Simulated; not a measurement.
# Si2H4+ (doublet): correlated methods under varied settings

Aim: run Si2H4+ (doublet) at one geometry under a spread of methods and options, and see what each costs and gives.

Method: the settings change from run to run; program: unnamed code, Gaussian basis.

20 further runs of the same task are left out: 11 that didn't finish, 9 set aside as unsound or not needed.

**1. What is computed**

The geometry is a PBE0/def2-TZVP stationary point (not a proven minimum) of the parent state, kept for this charge and spin.

6 atoms, charge 1, spin multiplicity 2.

Atoms are counted from 1 here; the program's logs count them from 0.

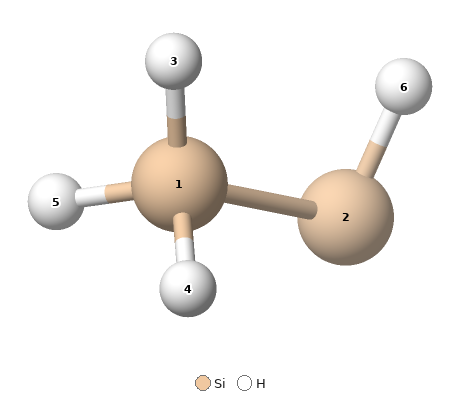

The geometry (silicon light orange, hydrogen white); atoms are numbered from 1 in the order of the file.

**2. NEVPT2(7,4)/6-31G***

File in.yaml:

```yaml
crystal:
  periodic: [false, false, false]
  atoms:
    - {symbol: Si, position_ang: [0.000000, 0.032451, 1.129510]}
    - {symbol: Si, position_ang: [0.000000, -0.081251, -1.258412]}
    - {symbol: H, position_ang: [0.000000, 1.366573, 1.790713]}
    - {symbol: H, position_ang: [1.197704, -0.720972, 1.609075]}
    - {symbol: H, position_ang: [-1.197704, -0.720972, 1.609075]}
    - {symbol: H, position_ang: [0.000000, 1.435141, -1.417119]}
basis:
  gaussian: {orbitals: "6-31G*"}
total_charge: 1
magnetization: {spin_polarized: false, initial_magnetization: 1}
correlation: {method: sc_nevpt2, electrons: valence, active_space: {window: {electrons: 7, orbitals: 4}, states: [{multiplicity: 2, weights: [1, 1]}], root: 1}}
accuracy: high
```

On the command line:

```console
$ dft run in.yaml --threads 1 --pin off --events-out ev --progress --plain --max-ram 2393MiB
```

The program printed:

```text
Functional definition: HF
  name "HF"
  cite "Fock, Z. Phys. 61, 126 (1930) doi:10.1007/BF01340294"
  parent pbe
  exchange = exact_x
  correlation = 0
960 factors; integrals over basis functions are off by at most 3.9e-9 eV
mean field evaluation 1: about -15775.2460 eV, gradient 1.4e1 eV
mean field evaluation 2: about -15775.2932 eV, gradient 1.4e1 eV
mean field evaluation 4: about -15776.7912 eV, gradient 1.6e0 eV
mean field evaluation 8: about -15776.8345 eV, gradient 1.9e-1 eV
mean field evaluation 16: about -15776.8360 eV, gradient 7.7e-8 eV
mean field -15776.83601608 eV, -579.7880296674 hartree, gradient 7.7e-8 eV, S^2 0.750000; 0 other end points of the search recorded, 0 dependent functions left out
reference -15776.83601608 eV, -579.7880296674 hartree; 16, 15 occupied and 30, 31 virtual orbitals, 960 factors
state -15776.70074502 eV, -579.7830585477 hartree
state -15774.23645880 eV, -579.6924976993 hartree
state -15776.70074502 eV, -579.7830585477 hartree; corrected -15780.18153913 eV, -579.9109753720 hartree
state -15774.23645880 eV, -579.6924976993 hartree; corrected -15778.07297905 eV, -579.8334872180 hartree
WARN: 2 active orbitals are nearly empty or full. The corrections depend on them more than the energy does, and are more stable in an active space without them
Total energy: -15778.07297905 eV, -579.8334872180 hartree
```

Wall time 1.1 s (1 thread of Arm Neoverse V2, shared host).

From the report: 3 determinants; active occupations (of the averaged states) 2.00, 2.00, 1.50, 1.50. The report marks this result as in doubt.

**3. BCCD on ROHF/6-31G**

Edit in.yaml of step 2 so:

```diff
@@ -10,6 +10,5 @@
 basis:
-  gaussian: {orbitals: "6-31G*"}
+  gaussian: {orbitals: 6-31G}
 total_charge: 1
 magnetization: {spin_polarized: false, initial_magnetization: 1}
-correlation: {method: sc_nevpt2, electrons: valence, active_space: {window: {electrons: 7, orbitals: 4}, states: [{multiplicity: 2, weights: [1, 1]}], root: 1}}
-accuracy: high
+correlation: {method: bccd, electrons: valence}
```

Launched as before.

The program printed:

```text
Functional definition: HF
  name "HF"
  cite "Fock, Z. Phys. 61, 126 (1930) doi:10.1007/BF01340294"
  parent pbe
  exchange = exact_x
  correlation = 0
408 factors; integrals over basis functions are off by at most 2.1e-4 eV
mean field evaluation 1: about -15773.6845 eV, gradient 1.2e1 eV
mean field evaluation 2: about -15773.6900 eV, gradient 1.2e1 eV
mean field evaluation 4: about -15774.9365 eV, gradient 1.3e0 eV
mean field evaluation 8: about -15774.9681 eV, gradient 4.3e-4 eV
mean field evaluation 16: about -15774.9621 eV, gradient 7.0e-2 eV
mean field evaluation 32: about -15772.6647 eV, gradient 1.5e-3 eV
mean field evaluation 64: about -15773.6124 eV, gradient 6.8e0 eV
mean field -15774.96809752 eV, -579.7193849263 hartree, gradient 1.9e-6 eV, S^2 0.750000; 1 other end points of the search recorded, 0 dependent functions left out
determinant -15774.96809752 eV, -579.7193849263 hartree, with singles and doubles -15778.29016121 eV, -579.8414685154 hartree
determinant -15772.66468995 eV, -579.6347362595 hartree, with singles and doubles -15776.27875032 eV, -579.7675505284 hartree
10 core orbitals not correlated: weight in the atoms' cores, before any rotation towards them, 1.000 or more for the frozen orbitals, at most 0.000 for the correlated occupied ones
reference -15774.96809752 eV, -579.7193849263 hartree; 6, 5 occupied and 18, 19 virtual orbitals, 408 factors
second order -2.35505839 eV of doubles, -0.02186766 eV of singles
cycle   1  -3.32281591 eV  change   -7.5e-4 eV  update   4.3e-3
cycle   2  -3.32129693 eV  change    1.5e-3 eV  update   2.0e-3
cycle   3  -3.32057103 eV  change    7.3e-4 eV  update   1.4e-3
cycle   4  -3.32069363 eV  change   -1.2e-4 eV  update   7.2e-4
cycle   5  -3.32097680 eV  change   -2.8e-4 eV  update   3.9e-4
cycle   6  -3.32101286 eV  change   -3.6e-5 eV  update   1.7e-4
cycle   7  -3.32101831 eV  change   -5.5e-6 eV  update   7.6e-5
cycle   8  -3.32099475 eV  change    2.4e-5 eV  update   3.3e-5
cycle   9  -3.32098436 eV  change    1.0e-5 eV  update   1.3e-5
Total energy: -15778.28908187 eV, -579.8414288504 hartree
```

It took 0.72 s on 1 thread of Arm Neoverse V2, shared host.

From the report: correlation -3.3210 eV; largest double amplitude 0.04.

**4. BCCD on ROHF/def2-SVP**

Edit in.yaml of step 3 so:

```diff
@@ -10,5 +10,6 @@
 basis:
-  gaussian: {orbitals: 6-31G}
+  gaussian: {orbitals: def2-SVP}
 total_charge: 1
 magnetization: {spin_polarized: false, initial_magnetization: 1}
-correlation: {method: bccd, electrons: valence}
+correlation: {method: bccd, electrons: outside_noble_gas, diis_vectors: 4}
+output: {forces: true}
```

The command is unchanged.

The program printed:

```text
Functional definition: HF
  name "HF"
  cite "Fock, Z. Phys. 61, 126 (1930) doi:10.1007/BF01340294"
  parent pbe
  exchange = exact_x
  correlation = 0
541 factors; integrals over basis functions are off by at most 1.2e-3 eV
mean field evaluation 1: about -15771.0771 eV, gradient 1.4e1 eV
mean field evaluation 2: about -15771.0774 eV, gradient 1.4e1 eV
mean field evaluation 4: about -15772.6686 eV, gradient 1.6e0 eV
mean field evaluation 8: about -15772.7140 eV, gradient 5.5e-3 eV
mean field evaluation 16: about -15772.7124 eV, gradient 1.8e-1 eV
mean field evaluation 32: about -15770.2646 eV, gradient 2.7e0 eV
mean field evaluation 64: about -15770.3164 eV, gradient 1.3e-1 eV
mean field -15772.71404335 eV, -579.6365499635 hartree, gradient 4.6e-6 eV, S^2 0.750000; 1 other end points of the search recorded, 0 dependent functions left out
determinant -15772.71404335 eV, -579.6365499635 hartree, with singles and doubles -15778.36439220 eV, -579.8441964537 hartree
determinant -15770.31690632 eV, -579.5484568024 hartree, with singles and doubles -15776.31031134 eV, -579.7687103746 hartree
10 core orbitals not correlated: weight in the atoms' cores, before any rotation towards them, 1.000 or more for the frozen orbitals, at most 0.000 for the correlated occupied ones
reference -15772.71404335 eV, -579.6365499635 hartree; 6, 5 occupied and 40, 41 virtual orbitals, 541 factors
second order -4.40176465 eV of doubles, -0.04529979 eV of singles
cycle   1  -5.65333285 eV  change   -3.0e-3 eV  update   8.0e-3
cycle   2  -5.65071521 eV  change    2.6e-3 eV  update   4.1e-3
cycle   3  -5.64979494 eV  change    9.2e-4 eV  update   3.0e-3
cycle   4  -5.65039859 eV  change   -6.0e-4 eV  update   1.9e-3
cycle   5  -5.65130967 eV  change   -9.1e-4 eV  update   1.1e-3
cycle   6  -5.65133717 eV  change   -2.8e-5 eV  update   4.9e-4
cycle   7  -5.65146938 eV  change   -1.3e-4 eV  update   2.5e-4
cycle   8  -5.65142375 eV  change    4.6e-5 eV  update   9.6e-5
cycle   9  -5.65140947 eV  change    1.4e-5 eV  update   4.9e-5
cycle  10  -5.65139163 eV  change    1.8e-5 eV  update   2.4e-5
cycle  11  -5.65138595 eV  change    5.7e-6 eV  update   1.3e-5
cycle  12  -5.65138742 eV  change   -1.5e-6 eV  update   5.7e-6
cycle  13  -5.65138881 eV  change   -1.4e-6 eV  update   2.8e-6
cycle  14  -5.65138981 eV  change   -1.0e-6 eV  update   1.4e-6
cycle  15  -5.65139008 eV  change   -2.6e-7 eV  update   6.6e-7
the calculation of the forces begins
Total energy: -15778.36543342 eV, -579.8442347182 hartree
Atom 0 at     0.000000     0.032451     1.129510 Å, force    -0.000000    -1.207548     2.329302 eV/Å
Atom 1 at     0.000000    -0.081251    -1.258412 Å, force    -0.000000     1.326883     0.325800 eV/Å
Atom 2 at     0.000000     1.366573     1.790713 Å, force     0.000000     0.230572    -0.843725 eV/Å
Atom 3 at     1.197704    -0.720972     1.609075 Å, force    -0.028031     0.070536    -0.465057 eV/Å
Atom 4 at    -1.197704    -0.720972     1.609075 Å, force     0.028031     0.070536    -0.465057 eV/Å
Atom 5 at     0.000000     1.435141    -1.417119 Å, force     0.000000    -0.490979    -0.881263 eV/Å
Dipole moment:    -0.000000    -0.005637    -0.640220 e Å
```

Run time: 5.5 s. Hardware: 1 thread of Arm Neoverse V2, shared host.

From the report: correlation -5.6514 eV; largest double amplitude 0.04.

**5. CCSD/STO-3G**

Edit in.yaml of step 4 so:

```diff
@@ -10,6 +10,7 @@
 basis:
-  gaussian: {orbitals: def2-SVP}
+  gaussian: {orbitals: STO-3G}
 total_charge: 1
 magnetization: {spin_polarized: false, initial_magnetization: 1}
-correlation: {method: bccd, electrons: outside_noble_gas, diis_vectors: 4}
+hamiltonian: {xc: {name: B3LYP}}
+correlation: {method: ccsd, electrons: valence}
 output: {forces: true}
```

The command is unchanged.

The program printed:

```text
Functional definition: B3LYP
  name "B3LYP"
  cite "Stephens, Devlin, Chabalowski & Frisch, J. Phys. Chem. 98, 11623 (1994) doi:10.1021/j100096a001"
  cite "Becke, Phys. Rev. A 38, 3098 (1988) doi:10.1103/PhysRevA.38.3098"
  cite "Lee, Yang & Parr, Phys. Rev. B 37, 785 (1988) doi:10.1103/PhysRevB.37.785"
  cite "Vosko, Wilk & Nusair, Can. J. Phys. 58, 1200 (1980) doi:10.1139/p80-159"
  parameter a0 = 0.2
  parameter ax = 0.72
  parameter ac = 0.81
  exchange = (1 - a0 - ax)*slater_x + ax*b88_x + a0*exact_x
  correlation = (1 - ac)*vwn_rpa_c + ac*lyp_c
239 factors; integrals over basis functions are off by at most 4.3e-5 eV
mean field evaluation 1: about -15627.5507 eV, gradient 1.5e1 eV
mean field evaluation 2: about -15627.5307 eV, gradient 1.5e1 eV
mean field evaluation 4: about -15628.7010 eV, gradient 5.5e0 eV
mean field evaluation 8: about -15628.9688 eV, gradient 8.0e-2 eV
mean field evaluation 16: about -15623.9912 eV, gradient 1.1e1 eV
mean field -15628.96886411 eV, -574.3540120605 hartree, gradient 1.9e-6 eV, S^2 0.750000; 0 other end points of the search recorded, 0 dependent functions left out
10 core orbitals not correlated: weight in the atoms' cores, before any rotation towards them, 0.999 or more for the frozen orbitals, at most 0.000 for the correlated occupied ones
reference -15598.77938128 eV, -573.2445690297 hartree; 6, 5 occupied and 6, 7 virtual orbitals, 239 factors
second order -1.94621312 eV of doubles, -0.14437338 eV of singles
cycle   1  -2.67163289 eV  change   -5.8e-1 eV  update   6.9e-2
cycle   2  -2.98553144 eV  change   -3.1e-1 eV  update   2.7e-2
cycle   3  -3.00845279 eV  change   -2.3e-2 eV  update   6.4e-3
cycle   4  -3.01098563 eV  change   -2.5e-3 eV  update   2.7e-3
cycle   5  -3.01171631 eV  change   -7.3e-4 eV  update   1.0e-3
cycle   6  -3.01157582 eV  change    1.4e-4 eV  update   5.1e-4
cycle   7  -3.01161845 eV  change   -4.3e-5 eV  update   3.1e-4
cycle   8  -3.01173454 eV  change   -1.2e-4 eV  update   1.4e-4
cycle   9  -3.01171371 eV  change    2.1e-5 eV  update   6.1e-5
cycle  10  -3.01170979 eV  change    3.9e-6 eV  update   2.2e-5
cycle  11  -3.01170729 eV  change    2.5e-6 eV  update   9.2e-6
cycle  12  -3.01171065 eV  change   -3.4e-6 eV  update   3.6e-6
cycle  13  -3.01171037 eV  change    2.8e-7 eV  update   1.3e-6
the calculation of the forces begins
mean field evaluation 32: about -15628.9689 eV, gradient 1.9e-6 eV
Total energy: -15601.79109166 eV, -573.3552473445 hartree
Atom 0 at     0.000000     0.032451     1.129510 Å, force    -0.000000    -1.683295     2.145917 eV/Å
Atom 1 at     0.000000    -0.081251    -1.258412 Å, force     0.000000     1.951031     1.366497 eV/Å
Atom 2 at     0.000000     1.366573     1.790713 Å, force     0.000000    -0.310075    -1.184934 eV/Å
Atom 3 at     1.197704    -0.720972     1.609075 Å, force    -0.621249     0.472650    -0.670155 eV/Å
Atom 4 at    -1.197704    -0.720972     1.609075 Å, force     0.621249     0.472650    -0.670155 eV/Å
Atom 5 at     0.000000     1.435141    -1.417119 Å, force    -0.000000    -0.902961    -0.987172 eV/Å
Dipole moment:     0.000000    -0.037803    -0.777628 e Å
```

Run time: 1.6 s. Hardware: 1 thread of Arm Neoverse V2, shared host.

From the report: correlation -3.0117 eV; T1 0.019; largest double amplitude 0.07. The orbitals are Kohn-Sham ones, so correlation energy and T1 don't compare with those on Hartree-Fock orbitals.

**6. CCSDT on ROHF/STO-3G**

Edit in.yaml of step 5 so:

```diff
@@ -13,4 +13,4 @@
 magnetization: {spin_polarized: false, initial_magnetization: 1}
-hamiltonian: {xc: {name: B3LYP}}
-correlation: {method: ccsd, electrons: valence}
-output: {forces: true}
+correlation: {method: ccsdt, electrons: outside_noble_gas}
+accuracy: high
+scf: {lower_state_search: light}
```

Same command.

The program printed:

```text
Functional definition: HF
  name "HF"
  cite "Fock, Z. Phys. 61, 126 (1930) doi:10.1007/BF01340294"
  parent pbe
  exchange = exact_x
  correlation = 0
386 factors; integrals over basis functions are off by at most 8.4e-9 eV
mean field evaluation 1: about -15597.9591 eV, gradient 1.2e1 eV
mean field evaluation 2: about -15597.9632 eV, gradient 1.1e1 eV
mean field evaluation 4: about -15599.0584 eV, gradient 1.0e0 eV
mean field evaluation 8: about -15599.0870 eV, gradient 2.7e-2 eV
mean field evaluation 16: about -15599.0897 eV, gradient 3.8e-1 eV
mean field evaluation 32: about -15599.0870 eV, gradient 9.7e-8 eV
mean field evaluation 64: about -15596.1408 eV, gradient 8.8e-4 eV
mean field -15599.08703636 eV, -573.2558751451 hartree, gradient 9.7e-8 eV, S^2 0.750000; 3 other end points of the search recorded, 0 dependent functions left out
determinant -15599.08703636 eV, -573.2558751451 hartree, with singles and doubles -15601.91642117 eV, -573.3598531192 hartree
determinant -15596.14075389 eV, -573.1476012617 hartree, with singles and doubles -15599.32245573 eV, -573.2645266475 hartree
determinant -15596.10559449 eV, -573.1463091774 hartree, with singles and doubles -15599.32673113 eV, -573.2646837657 hartree
10 core orbitals not correlated: weight in the atoms' cores, before any rotation towards them, 1.000 or more for the frozen orbitals, at most 0.000 for the correlated occupied ones
reference -15599.08703636 eV, -573.2558751451 hartree; 6, 5 occupied and 6, 7 virtual orbitals, 386 factors
second order -1.84546073 eV of doubles, -0.02067485 eV of singles
cycle   1  -2.46472309 eV  change   -6.0e-1 eV  update   7.2e-2
cycle   2  -2.84189022 eV  change   -3.8e-1 eV  update   3.2e-2
cycle   3  -2.86381610 eV  change   -2.2e-2 eV  update   9.9e-3
cycle   4  -2.87264566 eV  change   -8.8e-3 eV  update   5.9e-3
cycle   5  -2.87307989 eV  change   -4.3e-4 eV  update   2.7e-3
cycle   6  -2.87176597 eV  change    1.3e-3 eV  update   1.4e-3
cycle   7  -2.87177701 eV  change   -1.1e-5 eV  update   7.8e-4
cycle   8  -2.87233892 eV  change   -5.6e-4 eV  update   3.9e-4
cycle   9  -2.87243140 eV  change   -9.2e-5 eV  update   2.1e-4
cycle  10  -2.87232080 eV  change    1.1e-4 eV  update   8.9e-5
cycle  11  -2.87228858 eV  change    3.2e-5 eV  update   4.8e-5
cycle  12  -2.87228885 eV  change   -2.6e-7 eV  update   2.5e-5
cycle  13  -2.87231569 eV  change   -2.7e-5 eV  update   1.2e-5
cycle  14  -2.87231825 eV  change   -2.6e-6 eV  update   5.6e-6
cycle  15  -2.87231574 eV  change    2.5e-6 eV  update   2.9e-6
cycle  16  -2.87231251 eV  change    3.2e-6 eV  update   1.6e-6
cycle  17  -2.87231145 eV  change    1.1e-6 eV  update   7.1e-7
cycle  18  -2.87231159 eV  change   -1.4e-7 eV  update   3.8e-7
cycle  19  -2.87231188 eV  change   -3.0e-7 eV  update   2.1e-7
cycle  20  -2.87231206 eV  change   -1.8e-7 eV  update   1.3e-7
cycle  21  -2.87231214 eV  change   -7.8e-8 eV  update   7.4e-8
cycle  22  -2.87231209 eV  change    5.6e-8 eV  update   4.5e-8
cycle  23  -2.87231209 eV  change   -3.3e-9 eV  update   3.2e-8
cycle  24  -2.87231209 eV  change    3.7e-9 eV  update   2.4e-8
cycle  25  -2.87231193 eV  change    1.5e-7 eV  update   6.8e-8
cycle  26  -2.87231183 eV  change    1.0e-7 eV  update   3.1e-8
cycle  27  -2.87231181 eV  change    2.7e-8 eV  update   1.2e-8
cycle  28  -2.87231181 eV  change   4.4e-10 eV  update   5.5e-9
cycle  29  -2.87231181 eV  change   -4.3e-9 eV  update   2.6e-9
cycle  30  -2.87231181 eV  change   -1.9e-9 eV  update   1.2e-9
cycle  31  -2.87231181 eV  change  -2.0e-10 eV  update  4.9e-10
Total energy: -15601.95934817 eV, -573.3614306573 hartree
```

Wall time 1.2 s (1 thread of Arm Neoverse V2, shared host).

From the report: correlation -2.8723 eV; T1 0.016; largest double amplitude 0.07.

**7. CCSDT(Q)/B on ROHF/6-31G**

Edit in.yaml of step 6 so:

```diff
@@ -10,7 +10,7 @@
 basis:
-  gaussian: {orbitals: STO-3G}
+  gaussian: {orbitals: 6-31G}
 total_charge: 1
 magnetization: {spin_polarized: false, initial_magnetization: 1}
-correlation: {method: ccsdt, electrons: outside_noble_gas}
-accuracy: high
-scf: {lower_state_search: light}
+correlation: {method: ccsdt_q_b, electrons: outside_noble_gas}
+scf: {lower_state_search: off}
+output: {forces: true}
```

Launched as before.

The program printed:

```text
Functional definition: HF
  name "HF"
  cite "Fock, Z. Phys. 61, 126 (1930) doi:10.1007/BF01340294"
  parent pbe
  exchange = exact_x
  correlation = 0
these checks for a lower state are left out or cut short: starts, cluster_reference, orbital_swaps, neighbouring_geometries, increment
740 factors; integrals over basis functions are off by at most 2.1e-7 eV
mean field evaluation 1: about -15773.6845 eV, gradient 1.2e1 eV
mean field evaluation 2: about -15773.6902 eV, gradient 1.2e1 eV
mean field evaluation 4: about -15774.9366 eV, gradient 1.3e0 eV
mean field evaluation 8: about -15774.9683 eV, gradient 4.2e-4 eV
mean field -15774.96829924 eV, -579.7193923395 hartree, gradient 2.1e-6 eV, S^2 0.750000; 0 other end points of the search recorded, 0 dependent functions left out
10 core orbitals not correlated: weight in the atoms' cores, before any rotation towards them, 1.000 or more for the frozen orbitals, at most 0.000 for the correlated occupied ones
reference -15774.96829924 eV, -579.7193923395 hartree; 6, 5 occupied and 18, 19 virtual orbitals, 740 factors
second order -2.35509599 eV of doubles, -0.02186805 eV of singles
cycle   1  -2.98194665 eV  change   -6.0e-1 eV  update   7.5e-2
cycle   2  -3.35307173 eV  change   -3.7e-1 eV  update   3.5e-2
cycle   3  -3.38741202 eV  change   -3.4e-2 eV  update   1.4e-2
cycle   4  -3.39655094 eV  change   -9.1e-3 eV  update   7.6e-3
cycle   5  -3.39742365 eV  change   -8.7e-4 eV  update   3.7e-3
cycle   6  -3.39690338 eV  change    5.2e-4 eV  update   1.8e-3
cycle   7  -3.39689854 eV  change    4.8e-6 eV  update   9.2e-4
cycle   8  -3.39735095 eV  change   -4.5e-4 eV  update   4.9e-4
cycle   9  -3.39739424 eV  change   -4.3e-5 eV  update   2.9e-4
cycle  10  -3.39725886 eV  change    1.4e-4 eV  update   1.4e-4
cycle  11  -3.39726063 eV  change   -1.8e-6 eV  update   8.1e-5
cycle  12  -3.39726953 eV  change   -8.9e-6 eV  update   4.8e-5
cycle  13  -3.39730832 eV  change   -3.9e-5 eV  update   2.2e-5
cycle  14  -3.39731286 eV  change   -4.5e-6 eV  update   1.2e-5
cycle  15  -3.39730430 eV  change    8.6e-6 eV  update   6.6e-6
cycle  16  -3.39729837 eV  change    5.9e-6 eV  update   3.7e-6
cycle  17  -3.39729633 eV  change    2.0e-6 eV  update   2.0e-6
cycle  18  -3.39729715 eV  change   -8.2e-7 eV  update   1.1e-6
cycle  19  -3.39729820 eV  change   -1.0e-6 eV  update   6.1e-7
perturbative correction -0.00227469 eV, -0.0000835934 hartree
the calculation of the forces begins
Total energy: -15778.36787213 eV, -579.8443243388 hartree
Atom 0 at     0.000000     0.032451     1.129510 Å, force    -0.000000    -1.160399     1.827485 eV/Å
Atom 1 at     0.000000    -0.081251    -1.258412 Å, force    -0.000000     0.724671     0.104151 eV/Å
Atom 2 at     0.000000     1.366573     1.790713 Å, force    -0.000000     0.704708    -0.544812 eV/Å
Atom 3 at     1.197704    -0.720972     1.609075 Å, force     0.374334    -0.229695    -0.165636 eV/Å
Atom 4 at    -1.197704    -0.720972     1.609075 Å, force    -0.374334    -0.229695    -0.165636 eV/Å
Atom 5 at     0.000000     1.435141    -1.417119 Å, force    -0.000000     0.190409    -1.055552 eV/Å
Dipole moment:    -0.000000    -0.013898    -0.672971 e Å
Checks for a lower state left out: starts, cluster_reference, orbital_swaps, neighbouring_geometries, increment
```

It took 33 s on 1 thread of Arm Neoverse V2, shared host; peak memory 0.54 GiB.

From the report: correlation -3.3996 eV; T1 0.021; largest double amplitude 0.04.

**8. The runs in one table**

 † marks a result that the program doubts.

| level | correlated | functions | energy (eV) | time |
| --- | --- | --- | --- | --- |
| NEVPT2(7,4)/6-31G* (excited root 1 of an average) † | valence | 46 | -15778.0730 | 1.1 s |
| BCCD on ROHF/6-31G | valence | 34 | -15778.2891 | 0.72 s |
| BCCD on ROHF/def2-SVP | outside noble gas | 56 | -15778.3654 | 5.5 s |
| CCSD/STO-3G (on B3LYP orbitals) | valence | 22 | -15601.7911 | 1.6 s |
| CCSDT on ROHF/STO-3G | outside noble gas | 22 | -15601.9593 | 1.2 s |
| CCSDT(Q)/B on ROHF/6-31G | outside noble gas | 34 | -15778.3679 | 33 s |

**9. Results**

```
quantity                           value
    runs                               6
quickest      BCCD on ROHF/6-31G, 0.72 s
 slowest  CCSDT(Q)/B on ROHF/6-31G, 33 s
```

Total energies in different bases, with other cores or another treatment of relativity can't be set against each other. CCSDT(Q)/B on ROHF/6-31G took 46 times as long as BCCD on ROHF/6-31G; the jobs differ in more than the method.
